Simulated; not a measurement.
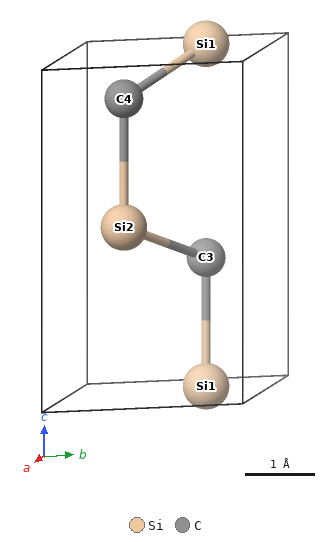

**Figure 1.** The structure (ball-and-stick view of the cell of the calculation, seen slightly off an axis; atoms are numbered from 1 in the order of the input). Near neighbours in the crystal (not all of them lie inside the picture): Si has 4 C at 1.87 to 1.89 Å; C has 4 Si at 1.87 to 1.89 Å.

Field-gradient calculation, with input and output: SiC

System: SiC (P6₃mc, 4 atoms in the cell).
Method: DFT LDA, scalar-relativistic, plane waves, PAW, no spin polarisation.

The structure derives from an entry of the Crystallography Open Database. It belongs to a series of runs on one base structure; here: field gradients and polarisation. Figures and captions count atoms from 1; the log counts them from 0 in places.

Input
```yaml
crystal:
  lattice:
    - [3.0563583114, 0.0, 0.0]
    - [-1.5281791557, 2.6468839407, 0.0]
    - [0.0, 0.0, 5.015929533]
  atoms:
    - { symbol: Si, position: [0.3333333333, 0.6666666667, 0.004595349] }
    - { symbol: Si, position: [0.6666666667, 0.3333333333, 0.504595349] }
    - { symbol: C, position: [0.3333333333, 0.6666666667, 0.380404651] }
    - { symbol: C, position: [0.6666666667, 0.3333333333, 0.880404651] }
basis:
  ecutwfc: 420
kpoints:
  mp_grid: { grid: [12, 12, 6] }
hamiltonian:
  xc: lda
scf:
  occupations: { method: fixed }
output:
  forces: true
  stress: true
  eigenvalues: true
  efg: {}
  polarization: {}
checkpoint:
  read: start.run
  write: ck
  compress: false
  write_wavefunctions: false
  write_every: 100000
```

Machine: 1 thread of Arm Neoverse V1, 24 GiB of memory available, shared host.

Run as:
```bash
dft run input.yaml --threads 1 --pin off --max-ram 3072MiB --backend cpu --events-out ev --progress --plain --runs-dir out
```

Output
```
Engine: dft, aarch64-unknown-linux-gnu
Pseudopotentials: kind: paw
Pseudopotential: Si, paw, valence charge 4, recommended cutoff 420 eV (normal), Si.paw
Pseudopotential: C, paw, valence charge 4, recommended cutoff 420 eV (normal), C.paw
Functional definition: SPW92
  exchange = slater_x
  correlation = pw_c
Crystal: 4 atoms, lattice volume = 40.578 Å³
Basis set: ecut = 420 eV, 785 PW (Γ)
Bands: 12, of which v1, the nominal top of the filled ones, is band 8 counted from 1 (7 counted from 0)
Symmetry: 12 space group operations
Space group: P63mc (ITA 186), of the structure as read, at distance tolerance 3.4e-5 Å
k-points: 76 of 864 (time reversal used)
Non-local potential: Si, projectors of the file, l = 0: 2, l = 1: 2, l = 2: 2
Non-local potential: C, projectors of the file, l = 0: 2, l = 1: 2, l = 2: 1
PAW form: soft (Blöchl's): semilocal exchange-correlation on the pseudo side does not see the compensation charge
PAW frozen core: Si, regenerated for the run's functional, and the local potential with it (the file was generated under x = pbe(κ = 0.804, μ = 0.2195149727645171), c = pbe(β = 0.06672455060314922))
PAW frozen core: C, regenerated for the run's functional, and the local potential with it (the file was generated under x = pbe(κ = 0.804, μ = 0.2195149727645171), c = pbe(β = 0.06672455060314922))
PAW one-centre angular grid: Si, 110 points (default); XC on 64 Gauss nodes
PAW one-centre angular grid: C, 110 points (default); XC on 64 Gauss nodes
Initial density: read from a saved state, or passed on in memory by an earlier SCF of this step, an earlier step, the calling program or the single point that the run made first
Initial wavefunctions: pseudopotential atomic-orbital guess
Functional: x = slater, c = lda
iter 1 solved again at ethr=5.48e-8 eV; its pass at ethr=3.10e-3 eV (dr2=8.77e-6 eV) is discarded
SCF iter   1: F=—  HF=-1704.392534 eV  |F-HF|=—  |Δ(HF+E_count)|=         —  Δρ=3.38e-7  dr2=2.55e-11  ethr=5.48e-8  ⟨swp⟩=3.2  Hψ=7809  notcnv=0  defer=147
eigensolver tolerance schedule: the retry pair's looser diagonalisation over-reported the residual by 344413.17 of it (diagonalisation noise at an unbounded share of the residual, at the tolerance the schedule requests for it); recorded, not acted on — ethr = c·dr2/N_el stays at c = 1.0e-1
preconditioner: auto → none  [insulator: Δε(μ)=2.131 eV  Ē_g=11.938 eV  n_scr=2 (ndim 8)  ℏωp=23.3 eV  f_vac=0.000  ε∞_Penn≈4.8]
SCF iter   2: F=-1704.392534 eV  HF=-1704.392534 eV  |F-HF|=1.96e-11  |Δ(HF+E_count)|=  1.31e-10  Δρ=2.61e-7  dr2=2.87e-11  ethr=1.00e-12  ⟨swp⟩=7.7  Hψ=5204  notcnv=0
SCF 1 converged in 2 iterations: F = -1704.392534 eV  dr2 = 2.87e-11
  greatest PAW one-centre occupation: 0.640 electrons in one spin orbital (limit 2), on the C atom at site 3 (counted from 0), in its partial waves of l = 0
NSCF: frozen V_eff on 79 k-points
SCF converged after 2 iterations
Free energy (F): -1704.392534 eV
Harris-Foulkes:  -1704.392534 eV  (|F-HF|=1.96e-11)
Internal energy: -1704.392534 eV  (E = F + TS)
E sigma→0 (E₀):  -1704.392534 eV
Fermi energy:    9.639043 eV
--- Per-component energies (eV) ---
  E_band       = 57.307777
  E_kinetic    = 273.698671
  E_local      = -211.944186  (includes V_loc(G=0)·N_el)
  E_nonlocal   = 108.324807
  E_hartree    = 64.079634
  E_xc         = -210.216985
  E_vxc        = -219.762679  (∫ρ·V_xc dr)
  E_paw        = -1156.144963  (= ΣΔE_a)
  E_vpaw       = -21.168069  (= ΣTr[D̂ρ^β])
  E_aug_tail   = 0.000030  (compensation charges beyond the density's cutoff)
  E_ewald      = -572.483867
  E_core_change = 0.294326  (= ΣΔE_core)
  E_smearing   = -0.000000  (= −TS)
  E_closure    = -0.000000  (closes the sum)
  Σ components = -1704.392534   (vs F -1704.392534, Δ=0.00e0)
--- Forces (eV/Å), atoms counted from 1 ---
  atom   1  Si     0.00000000    -0.00000000     0.00001841
  atom   2  Si    -0.00000000     0.00000000     0.00001841
  atom   3  C     -0.00000000    -0.00000000    -0.00002315
  atom   4  C      0.00000000     0.00000000    -0.00002315
  max |Σ_I F_I| component: 9.46e-6 eV/Å
--- Stress (GPa, compression-positive) ---
        0.001249      -0.000000       0.000000
       -0.000000       0.001249       0.000000
        0.000000       0.000000      -0.002535
  P = ⅓ Tr σ = -0.0000 GPa (-0.000 kbar)
--- PAW observables at the nuclei: V_zz in 10²¹ V/m², potentials from the cell's mean, atoms counted from 1 ---
  atom   1  Si V_zz =    +0.294900   η = 0.0000   by run symmetry: allowed
            electrostatic potential = -1362.792765 V   contact ρ = none
  atom   2  Si V_zz =    +0.294900   η = 0.0000   by run symmetry: allowed
            electrostatic potential = -1362.792765 V   contact ρ = none
  atom   3  C  V_zz =    +0.198386   η = 0.0000   by run symmetry: allowed
            electrostatic potential = -419.047112 V   contact ρ = none
  atom   4  C  V_zz =    +0.198386   η = 0.0000   by run symmetry: allowed
            electrostatic potential = -419.047112 V   contact ρ = none
--- Band table (eV; the first three rows and the last of 76) ---
  k-point 0: bands = ["-5.9963", "-2.3084", "0.8135", "8.3141", "8.3141", "9.5256", "9.6390", "9.6390", "14.5561", "16.0446", "16.3153", "16.3153"]
  k-point 1: bands = ["-5.8582", "-2.8892", "1.6166", "8.3906", "8.3906", "8.7962", "9.5358", "9.5358", "14.6802", "16.3591", "16.3591", "16.5605"]
  k-point 2: bands = ["-5.4474", "-3.8851", "3.2638", "7.1347", "8.6073", "8.6073", "9.2656", "9.2656", "15.0460", "16.3725", "16.5601", "16.5601"]
  k-point 75: bands = ["-1.0296", "-1.0296", "1.8177", "1.8177", "3.8756", "3.8756", "7.8896", "7.8896", "14.7509", "14.7509", "15.5832", "15.5832"]
--- Formal polarisation (Berry phase): one branch of a lattice of values; only differences between neighbouring runs are physical ---
  axis  mesh            electronic          ionic      p = total  spread (rad)  least overlap  resolved gap  δp at fixed H ≤   (phases in cycles; p mod 2; gap in eV; gap and δp judge the states as solved, not the mesh's step, its correction or the SCF's stop)
  b1    12×12×6        -0.00000000     8.00000000     8.00000000      0.000000         0.9501        3.9204           1.6e-6
  b2    12×12×6        -0.00000000     8.00000000     8.00000000      0.000000         0.9501        3.9204           1.6e-6
  b3    12×12×6        -0.10401300     7.08000000     6.97598700      0.127241         0.9360        3.9204           8.2e-7
  quantum along a1:   0.15064117 e/Å² =   241.353757 µC/cm²
  quantum along a2:   0.15064117 e/Å² =   241.353757 µC/cm²
  quantum along a3:   0.24722411 e/Å² =   396.096699 µC/cm²
  P = (  0.30128233,   0.52183631,   0.86231610) e/Å² = (  482.707514,   836.073940,  1381.582713) µC/cm²  (mod the quanta)
```

Results in brief

```csv
quantity,value
outcome,converged
space group (tolerance 0.01 Å),P6₃mc (186)
electrons treated,16
free energy,−1704.3925 eV
Fermi energy,9.639 eV
gap on the k-point mesh,2.13 eV
pressure,0.00 GPa
field gradient V_zz (10²¹ V/m²),"Si 0.29, Si 0.29, C 0.20, C 0.20"
largest force (length of the vector),under 0.001 eV/Å
wall time,11 s
peak memory,0.39 GiB
```
